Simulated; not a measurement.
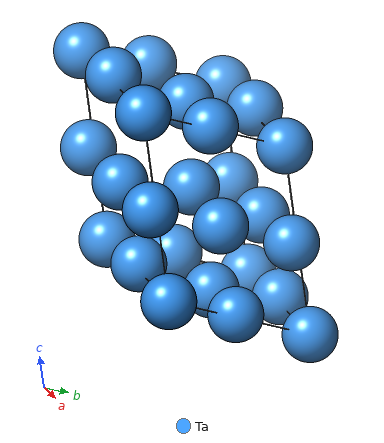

A spheres-only rendering, viewed slightly off an axis. The wireframe shows the unit cell.

Ta, a = 6.01 Å, b = 5.76 Å, c = 5.75 Å, α = 102.07°, β = 115.46°, γ = 107.67°.

Theory: DFT PBE, scalar-relativistic, plane waves, PAW. Numerical settings: an energy cutoff of 420 eV, k-point mesh 10×10×10, Gaussian smearing of 0.15 eV, no spin polarisation.

> Does it come out as a metal, or with a gap?

A metal: bands cross the Fermi level.

> State the hydrostatic pressure.

The computed pressure is -2.8 GPa (stretched: it would shrink). The stress isn't hydrostatic: its largest component is 6.7 GPa.

The cell started as a structure as deposited in the Crystallography Open Database. The cell was then strained or its atoms displaced on purpose. A calculation with the program used it as input.

At this level of theory the run's own cell isn't at rest (forces up to 3.7 eV/Å), so its distances can differ from those at equilibrium, the more so the softer the solid.

The PBE single point behind this (8 atoms in its input) needed 2.8 min on 2 threads of virtual AMD Turin (Zen 5), with a peak memory of 3 GiB. The host was shared with other jobs. The program was a development build.
